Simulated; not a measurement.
## Tc of TaC (Fm-3m) from its phonons

Wanted: λ, ω_log and Tc of TaC (Fm-3m). The cell shown first is a relaxed one, from steps not shown here.

Method: DFT PBE, scalar-relativistic, plane waves, PseudoDojo norm-conserving pseudopotentials, in the first sound run; inputs show where later runs differ.

The experiments to compare with:

For TaC (single crystal grown from Co flux, possibly slightly carbon deficient), “Superconductivity in centrosymmetric topological superconductor candidate TaC” (2021, arxiv:2102.02003) gives, by magnetic susceptibility: superconducting transition temperature (Tc from magnetic susceptibility onset construction at 20 Oe) 10.3 K.

## Step 1: The cell after earlier relaxation steps

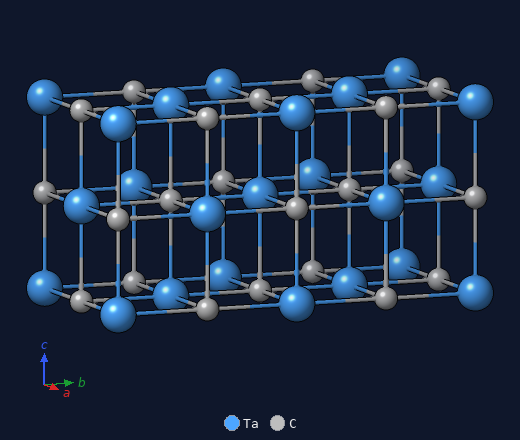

Start, viewed slightly off an axis; tantalum blue, carbon light grey. 1×2×1 cells are drawn. This picture shows the conventional cell, with its axes. Some periodic images of atoms are drawn too.

## Step 2: Resistivity: PseudoDojo files

The run that gives the couplings also evaluates McMillan's and Allen and Dynes's formulas and, where asked, the Eliashberg equations, over a range of μ*.

File input.yaml:

```yaml
crystal:
  lattice:
    - [0.0, 2.2376436779, 2.2376436779]
    - [2.2376436779, 0.0, 2.2376436779]
    - [2.2376436779, 2.2376436779, 0.0]
  atoms:
    - { symbol: Ta, position: [0.0, 0.0, 0.0] }
    - { symbol: C, position: [0.5, 0.5, 0.5] }
kpoints:
  mp_grid: { grid: [12, 12, 12] }
hamiltonian:
  xc: pbe
  pseudopotentials: { kind: nc, accuracy: standard }
scf:
  occupations: { method: methfessel_paxton, width: 0.2 }
output:
  eigenvalues: true
phonons:
  method: dfpt
  qmesh: [4, 4, 4]
  temperatures: { t_max: 1000, t_step: 50 }
  qpath:
    path:
      - [[0.0, 0.0, 0.0], [0.5, 0.0, 0.5], [0.625, 0.25, 0.625]]
      - [[0.375, 0.375, 0.75], [0.0, 0.0, 0.0], [0.5, 0.5, 0.5], [0.5, 0.25, 0.75], [0.5, 0.0, 0.5]]
    npoints: 6
  electrical_resistivity:
    mesh: [16, 16, 16]
    temperatures: [20.0, 50.0, 80.0, 100.0, 150.0, 200.0, 273.0, 300.0, 400.0, 500.0, 600.0, 800.0]
  superconductivity: { mesh: [16, 16, 16], eliashberg_equations: false }
```

The run is started by

```sh
$ dft run input.yaml --threads 16 --pin off --max-ram 92160MiB --backend cuda --events-out ev --progress --plain --runs-dir out --max-vram 78GiB
```

Numbers of over 12 decimals in the logs are rounded to 6 here.

What it wrote:

```text
Engine: dft, aarch64-unknown-linux-gnu
Pseudopotentials: kind: nc
Pseudopotential: Ta, nc, valence charge 13, recommended cutoff 789.130201 eV (normal), Ta.nc.paw (PseudoDojo's, or run here from an input of PseudoDojo's; its table is named by hamiltonian.pseudopotentials.accuracy)
Pseudopotential: C, nc, valence charge 4, recommended cutoff 1115.666836 eV (normal), C.nc.paw (PseudoDojo's, or run here from an input of PseudoDojo's; its table is named by hamiltonian.pseudopotentials.accuracy)
Functional definition: PBE
  parameter kappa = 0.804
  parameter beta = 0.066725
  exchange = pbe_x(kappa = kappa, mu = beta*pi^2/3)
  correlation = pbe_c(beta = beta)
[...]
Crystal: 2 atoms, lattice volume = 22.408 Å³
Basis set: ecut = 1115.666836 eV, 1917 PW (Γ), exchange–correlation on 72×72×72 points (8 copies of the dense FFT grid, shifted against one another)
Bands: 13, of which v1, the nominal top of the filled ones, is band 9 counted from 1 (8 counted from 0)
Symmetry: 48 space group operations
k-points: 72 of 1728
Non-local potential: Ta, projectors of the file, l = 0: 2, l = 1: 2, l = 2: 2, l = 3: 2
Non-local potential: C, projectors of the file, l = 0: 2, l = 1: 2
Initial density: superposition of atomic densities (chi_scale 0.1, normalization cell, long waves kept (reshape's long-wave potential 0.00 eV rms))
Initial wavefunctions: pseudopotential atomic-orbital guess
[...]
Functional: x = pbe(κ = 0.804, μ = 0.219515), c = pbe(β = 0.066725)
[...]
SCF iter   1: F=—  HF=-1937.664706 eV  |F-HF|=—  |Δ(HF+E_count)|=         —  Δρ=1.12e-1  dr2=3.94e0  ethr=3.10e-3  ⟨swp⟩=6.0  Hψ=13753  notcnv=0
automatic band count: the SCF goes on with 17 bands, as 13 were too few: they end inside the smearing window of the response
preconditioner: auto → none  [metal: Δε(μ)=0.066 eV  Ē_g=15.093 eV  σ=0.200 eV  W_gap=0.27  n_scr=8 (ndim 8)  ℏωp=23.5 eV  f_vac=0.000  D(μ)=0.48/eV (n_scr^D=0)  sad-step TF]
SCF iter   2: F=—  HF=-1936.722121 eV  |F-HF|=—  |Δ(HF+E_count)|=   9.43e-1  S|Δr|=    0.00e0  Δρ=3.36e-2  dr2=2.81e-1  ethr=3.10e-3  ⟨swp⟩=2.8  Hψ=2348  notcnv=0  defer=216
[...]
SCF iter   9: F=-1936.668811 eV  HF=-1936.668811 eV  |F-HF|=9.09e-13  |Δ(HF+E_count)|=  1.46e-10  S|Δr|=    0.00e0  Δρ=1.57e-7  dr2=1.61e-12  ethr=1.00e-12  ⟨swp⟩=12.2  Hψ=9884  notcnv=0
SCF 1 converged in 9 iterations: F = -1936.668811 eV  dr2 = 1.61e-12
phonons: the bands overlap, so this run is a metal and interpolates without the dipole-dipole term. If the crystal is really an insulator or semiconductor, its LO-TO splitting is missing
[...]
NSCF: frozen V_eff on 72 k-points, pencils in batches of 32, up to order 68
[...]
NSCF: frozen V_eff on 72 k-points
[...]
DFPT response loops at q = (0, 0, 0) (fractional): preconditioner auto → Kerker (q_TF=auto, 2.606 Å⁻¹) (partly filled bands, converged f_vac=0.000); β = 1.00, the filter's whole step (`scf.mixing.beta` (0.50) is not read by the response loops under this deck's `scf.mixing.preconditioner`; to damp them name `kerker` or `kerker_dos`, under which they read `scf.mixing.beta`, and type it under 1.00, their step now; both keys bind the ground state too); Anderson in place of MSR1; while a model of the screening serves, it and β = 1 on shorter waves in the place of filter and β
[...]
NSCF: frozen V_eff on 72 k-points
[...]
DFPT response loops at q = (0, 0, 0.25) (fractional): mixed as the last ones told, above
[...]
DFPT response loops at q = (0, 0, -0.5) (fractional): mixed as the last ones told, above
[...]
DFPT response loops at q = (0, 0.25, 0.25) (fractional): mixed as the last ones told, above
[...]
DFPT response loops at q = (0, 0.25, -0.5) (fractional): mixed as the last ones told, above
[...]
DFPT response loops at q = (0, 0.25, -0.25) (fractional): mixed as the last ones told, above
[...]
DFPT response loops at q = (0, -0.5, -0.5) (fractional): mixed as the last ones told, above
[...]
DFPT response loops at q = (0.25, -0.5, -0.25) (fractional): mixed as the last ones told, above
[...]
Bands: 17, of which v1, the nominal top of the filled ones, is band 9 counted from 1 (8 counted from 0)
[...]
SCF iter   1: F=—  HF=-1937.664706 eV  |F-HF|=—  |Δ(HF+E_count)|=         —  Δρ=1.12e-1  dr2=3.94e0  ethr=3.10e-3  ⟨swp⟩=6.0  Hψ=7906  notcnv=0
[...]
SCF 2 converged in 9 iterations: F = -1936.668811 eV  dr2 = 1.61e-12
[...]
SCF converged after 9 iterations
[...]
Hall coefficient in a weak field at 20 K (a third of the trace): -1.183e-10 m³/C (as a tensor it moves by 8.9 % between the two finest meshes); by each state's relaxation time: -1.252e-10 m³/C; by a constant relaxation time: -1.030e-10 m³/C
  mean free path at 50 K (of a tensor a third of its trace): 144 nm by what each carries, 104 by the Fermi surface alone
  Hall coefficient in a weak field at 50 K (a third of the trace): -1.364e-10 m³/C (as a tensor it moves by 13.3 % between the two finest meshes); by each state's relaxation time: -1.096e-10 m³/C; by a constant relaxation time: -1.027e-10 m³/C
  mean free path at 80 K (of a tensor a third of its trace): 33.3 nm by what each carries, 28.9 by the Fermi surface alone
  Hall coefficient in a weak field at 80 K (a third of the trace): -1.113e-10 m³/C (as a tensor it moves by 11.4 % between the two finest meshes); by each state's relaxation time: -1.021e-10 m³/C; by a constant relaxation time: -1.024e-10 m³/C
  mean free path at 100 K (of a tensor a third of its trace): 20.8 nm by what each carries, 19.1 by the Fermi surface alone
  Hall coefficient in a weak field at 100 K (a third of the trace): -1.041e-10 m³/C (as a tensor it moves by 10.9 % between the two finest meshes); by each state's relaxation time: -9.975e-11 m³/C; by a constant relaxation time: -1.023e-10 m³/C
  mean free path at 150 K (of a tensor a third of its trace): 11.0 nm by what each carries, 10.5 by the Fermi surface alone
  Hall coefficient in a weak field at 150 K (a third of the trace): -1.004e-10 m³/C (as a tensor it moves by 10.5 % between the two finest meshes); by each state's relaxation time: -9.824e-11 m³/C; by a constant relaxation time: -1.022e-10 m³/C
  mean free path at 200 K (of a tensor a third of its trace): 7.48 nm by what each carries, 7.20 by the Fermi surface alone
  Hall coefficient in a weak field at 200 K (a third of the trace): -1.009e-10 m³/C (as a tensor it moves by 10.3 % between the two finest meshes); by each state's relaxation time: -9.848e-11 m³/C; by a constant relaxation time: -1.022e-10 m³/C
  mean free path at 273 K (of a tensor a third of its trace): 5.04 nm by what each carries, 4.88 by the Fermi surface alone
  Hall coefficient in a weak field at 273 K (a third of the trace): -1.017e-10 m³/C (as a tensor it moves by 10.0 % between the two finest meshes); by each state's relaxation time: -9.882e-11 m³/C; by a constant relaxation time: -1.023e-10 m³/C
  mean free path at 300 K (of a tensor a third of its trace): 4.49 nm by what each carries, 4.35 by the Fermi surface alone
  Hall coefficient in a weak field at 300 K (a third of the trace): -1.019e-10 m³/C (as a tensor it moves by 9.9 % between the two finest meshes); by each state's relaxation time: -9.888e-11 m³/C; by a constant relaxation time: -1.023e-10 m³/C
  mean free path at 400 K (of a tensor a third of its trace): 3.20 nm by what each carries, 3.11 by the Fermi surface alone
  Hall coefficient in a weak field at 400 K (a third of the trace): -1.022e-10 m³/C (as a tensor it moves by 9.6 % between the two finest meshes); by each state's relaxation time: -9.894e-11 m³/C; by a constant relaxation time: -1.023e-10 m³/C
  mean free path at 500 K (of a tensor a third of its trace): 2.49 nm by what each carries, 2.42 by the Fermi surface alone
  Hall coefficient in a weak field at 500 K (a third of the trace): -1.023e-10 m³/C (as a tensor it moves by 9.4 % between the two finest meshes); by each state's relaxation time: -9.895e-11 m³/C; by a constant relaxation time: -1.023e-10 m³/C
  mean free path at 600 K (of a tensor a third of its trace): 2.04 nm by what each carries, 1.99 by the Fermi surface alone
  Hall coefficient in a weak field at 600 K (a third of the trace): -1.023e-10 m³/C (as a tensor it moves by 9.1 % between the two finest meshes); by each state's relaxation time: -9.897e-11 m³/C; by a constant relaxation time: -1.023e-10 m³/C
  mean free path at 800 K (of a tensor a third of its trace): 1.51 nm by what each carries, 1.47 by the Fermi surface alone
  Hall coefficient in a weak field at 800 K (a third of the trace): -1.024e-10 m³/C (as a tensor it moves by 8.4 % between the two finest meshes); by each state's relaxation time: -9.912e-11 m³/C; by a constant relaxation time: -1.023e-10 m³/C
  the resistivity times a path that all electrons share, by the Fermi surface of the deck's mesh alone (a third of the trace): 7.085e-16 Ω·m²
  not converged in the mesh (λ; λ_tr; the resistivity at 20 K by 7.44 %; the resistivity at 50 K by 5.58 %; the resistivity at 80 K by 3.37 %; the resistivity at 100 K by 2.28 %): between neighbouring meshes, the two finest first, λ moves by 2.17 % and 2.96 %, λ_tr by 3.97 % and 1.76 % and the resistivity by up to 7.44 % and 28.36 %; an estimate, no bound, puts it up to 2.8e-7 % above the Boltzmann equation's exact value after up to 6 iterations (at most 30 are made, fewer where the estimate is under 1.0e-6 % of each spin channel's own resistivity)
  vibrations of 64 cells: unjudged by the run; compare a larger repeat
  the changes of the potential over all sites missed a rigid shift's by 0.00 % (the site terms' by 0.00 %)
  at the force constants' own smearing the fine mesh and the k-points of their solves give squared frequencies that differ by 58.9 % of the larger at the most, at (0, 0, -0.5)
--- Superconductivity: potentials and phonons of a 4×4×4 supercell ---
  pairing by harmonic phonons, in the closed forms alone; spin fluctuations are left out, and so is spin–orbit coupling
           mesh         λ    ħω_log (meV)  μ* declared at (meV)
       16×16×16    0.7942          21.421               37.716
          8×8×8    0.7769          21.688               37.767
          4×4×4    0.7999          21.259               36.791
  λ by the species' shares of the modes' patterns: Ta 0.6164, C 0.1778
  transition temperature on the deck's mesh (K), isotropic and anisotropic, restricted to the Fermi surface (FSR) and over the full bandwidth (FBW), and the last with the density of states resolved in a narrower window:
        μ*   McMillan   Allen–Dynes      iso. FSR      iso. FBW    aniso. FSR    aniso. FBW  narrow window
      0.08     13.043        13.831             -             -             -             -              -
      0.10     11.476        12.098             -             -             -             -              -
      0.12      9.973        10.462             -             -             -             -              -
      0.13      9.248         9.681             -             -             -             -              -
      0.14      8.544         8.925             -             -             -             -              -
      0.16      7.198         7.492             -             -             -             -              -
      0.20      4.803         4.970             -             -             -             -              -
  not judged without the Eliashberg equations: between neighbouring meshes, the two finest first, λ moves by 2.17 % and 2.96 %
  vibrations of 64 cells: unjudged by the run; compare a larger repeat
  the changes of the potential over all sites missed a rigid shift's by 0.00 % (the site terms' by 0.00 %)
  at the force constants' own smearing the fine mesh and the k-points of their solves give squared frequencies that differ by 58.9 % of the larger at the most, at (0, 0, -0.5)
```

Wall time 24 s (1 × NVIDIA GB200 with 16 threads of Arm Neoverse V2, shared host); peak memory 4.1 GiB; 2.9 min of CPU time.

Numbers from this step:

```yaml
volume_per_atom: 11.20 Å³/atom
metallic_on_mesh: yes
gap_on_the_k_mesh: 0 eV
zero_point_energy: 0.1347 eV/cell
share_of_imaginary_modes_in_the_plain_interpolation_between_solved_wavevectors: 0
highest_frequency_solved_or_plainly_interpolated: 648.3 cm⁻¹
debye_temperature_second_moment: 801 K
resistivity_at_300_k: 16.29 μΩ cm
coupling_constant_lambda: 0.7942
density_of_states_at_the_fermi_level: 0.3143 states/eV a spin and cell
log_mean_phonon_energy_omega_log: 21.42 meV
transport_coupling_constant_lambda_tr: 1.048, 1.048, 1.048 (xx, yy, zz)
drude_plasma_energy: 8.169, 8.169, 8.169 eV (xx, yy, zz)
resistivity_times_mean_free_path: 7.085, 7.085, 7.085 × 10⁻¹⁶ Ω m² (xx, yy, zz)
second_moment_phonon_energy_omega: 37.72 meV
coupling_lambda_by_branch: 0.282, 0.176, 0.16, 0.0552, 0.0543, 0.0665 (branches by rank of frequency)
```

Transition temperatures:

```tsv
μ*	McMillan Tc (K)	Allen–Dynes Tc (K)
0.08	13	13.8
0.1	11.5	12.1
0.12	9.97	10.5
0.13	9.25	9.68
0.14	8.54	8.92
0.16	7.2	7.49
0.2	4.8	4.97
```

## Step 3: Coupling and resistivity: finite displacements

Finite displacements in a supercell are the other road to force constants and couplings; here with the base functional.

This step: DFT PBE, scalar-relativistic, plane waves, PAW; PAW set soft_1.

input.yaml, as its differences from that of step 2:

```diff
@@ -2,5 +2,5 @@
   lattice:
-    - [0.0, 2.2376436779, 2.2376436779]
-    - [2.2376436779, 0.0, 2.2376436779]
-    - [2.2376436779, 2.2376436779, 0.0]
+    - [0.0, 2.2378791417, 2.2378791417]
+    - [2.2378791417, 0.0, 2.2378791417]
+    - [2.2378791417, 2.2378791417, 0.0]
   atoms:
@@ -12,3 +12,3 @@
   xc: pbe
-  pseudopotentials: { kind: nc, accuracy: standard }
+  pseudopotentials: { kind: paw, paw: { folder: soft_1 } }
 scf:
@@ -18,4 +18,4 @@
 phonons:
-  method: dfpt
-  qmesh: [4, 4, 4]
+  method: fd
+  supercell: [4, 4, 4]
   temperatures: { t_max: 1000, t_step: 50 }
```

What it wrote:

```text
[...]
Crystal: 128 atoms, lattice volume = 1434.564 Å³
Basis set: ecut = 420 eV, 27941 PW (Γ), exchange–correlation on 180×180×180 points (8 copies of the dense FFT grid, shifted against one another)
Bands: 832, of which v1, the nominal top of the filled ones, is band 544 counted from 1 (543 counted from 0)
Symmetry: 3072 space group operations
k-points: 4 of 27
[...]
SCF iter   1: F=—  HF=-651863.792666 eV  |F-HF|=—  |Δ(HF+E_count)|=         —  Δρ=2.56e-8  dr2=4.75e-12  ethr=1.00e-12  ⟨swp⟩=3.0  Hψ=7722  notcnv=0
[...]
SCF iter   2: F=-651863.792666 eV  HF=-651863.792666 eV  |F-HF|=2.33e-10  |Δ(HF+E_count)|=  1.16e-10  S|Δr|=    0.00e0  Δρ=1.40e-8  dr2=1.41e-12  ethr=1.00e-12  ⟨swp⟩=2.0  Hψ=5529  notcnv=0
SCF 1 converged in 2 iterations: F = -651863.792666 eV  dr2 = 1.41e-12
[...]
Symmetry: 8 space group operations
k-points: 6 of 27 (time reversal used)
[...]
iter 1 solved again at ethr=7.93e-9 eV; its pass at ethr=3.10e-3 eV (dr2=8.63e-5 eV) is discarded
[...]
SCF iter   7: F=-651863.792623 eV  HF=-651863.792623 eV  |F-HF|=0.00e0  |Δ(HF+E_count)|=    0.00e0  S|Δr|=    0.00e0  Δρ=7.99e-9  dr2=2.76e-12  ethr=1.00e-12  ⟨swp⟩=5.0  Hψ=15495  notcnv=0
SCF 2 converged in 7 iterations: F = -651863.792623 eV  dr2 = 2.76e-12
[...]
SCF iter   7: F=-651863.792617 eV  HF=-651863.792617 eV  |F-HF|=1.16e-10  |Δ(HF+E_count)|=  1.16e-10  S|Δr|=    0.00e0  Δρ=5.53e-9  dr2=6.12e-13  ethr=1.00e-12  ⟨swp⟩=4.7  Hψ=14537  notcnv=0
SCF 3 converged in 7 iterations: F = -651863.792617 eV  dr2 = 6.12e-13
[...]
Crystal: 2 atoms, lattice volume = 22.415 Å³
Basis set: ecut = 420 eV, 411 PW (Γ), exchange–correlation on 48×48×48 points (8 copies of the dense FFT grid, shifted against one another)
Bands: 13, of which v1, the nominal top of the filled ones, is band 9 counted from 1 (8 counted from 0)
[...]
SCF iter   1: F=—  HF=-10186.341037 eV  |F-HF|=—  |Δ(HF+E_count)|=         —  Δρ=1.10e-1  dr2=3.86e0  ethr=3.10e-3  ⟨swp⟩=5.0  Hψ=4809  notcnv=0
[...]
SCF iter   2: F=—  HF=-10185.839140 eV  |F-HF|=—  |Δ(HF+E_count)|=   5.02e-1  S|Δr|=    0.00e0  Δρ=7.55e-2  dr2=1.85e0  ethr=3.10e-3  ⟨swp⟩=2.0  Hψ=1695  notcnv=0
[...]
SCF 4 converged in 8 iterations: F = -10185.371760 eV  dr2 = 2.95e-11
[...]
SCF converged after 2 iterations
[...]
vibrations of 64 cells: unjudged by the run; compare a larger repeat
[...]
--- Superconductivity: potentials and phonons of a 4×4×4 supercell ---
[...]
mesh         λ    ħω_log (meV)  μ* declared at (meV)
       16×16×16    0.7910          21.503               37.809
          8×8×8    0.7744          21.760               37.848
          4×4×4    0.7976          21.330               36.862
  λ by the species' shares of the modes' patterns: Ta 0.6136, C 0.1775
[...]
0.08     12.995        13.774             -             -             -             -              -
      0.10     11.425        12.040             -             -             -             -              -
      0.12      9.920        10.403             -             -             -             -              -
      0.13      9.194         9.621             -             -             -             -              -
      0.14      8.489         8.865             -             -             -             -              -
      0.16      7.144         7.434             -             -             -             -              -
      0.20      4.752         4.916             -             -             -             -              -
[...]
vibrations of 64 cells: unjudged by the run; compare a larger repeat
[...]
```

It took 27 s on 1 × NVIDIA GB200 with 16 threads; peak memory 3.9 GiB.

Numbers from this step:

* volume per atom: 11.21 Å³/atom
* zero-point energy: 0.1349 eV/cell
* highest frequency, solved or plainly interpolated: 649 cm⁻¹
* Debye temperature (second moment): 802 K
* resistivity at 300 K: 16.2 μΩ cm
* coupling constant λ: 0.791
* density of states at the Fermi level: 0.3142 states/eV a spin and cell
* log mean phonon energy ħω_log: 21.5 meV
* transport coupling constant λ_tr: 1.043, 1.043, 1.043 (xx, yy, zz)
* Drude plasma energy: 8.168, 8.168, 8.168 eV (xx, yy, zz)
* resistivity times mean free path: 7.088, 7.088, 7.088 × 10⁻¹⁶ Ω m² (xx, yy, zz)
* second-moment phonon energy ħω₂: 37.81 meV
* coupling λ by branch: 0.28, 0.176, 0.16, 0.0552, 0.0542, 0.0662 (branches by rank of frequency)

Transition temperatures:

```tsv
μ*	McMillan Tc (K)	Allen–Dynes Tc (K)
0.08	13	13.8
0.1	11.4	12
0.12	9.92	10.4
0.13	9.19	9.62
0.14	8.49	8.87
0.16	7.14	7.43
0.2	4.75	4.92
```

[end of part 1 of 2]

[Logs are printed without paths, hosts, clocks, repeated set-up lines and the standing remarks that a program may print on its own settings, such as how far it seeks lower states.]

[Hosts, paths, dates, database ids (printed as entryN), source tags and the programs' standing remarks are cut or masked in the printed files.]
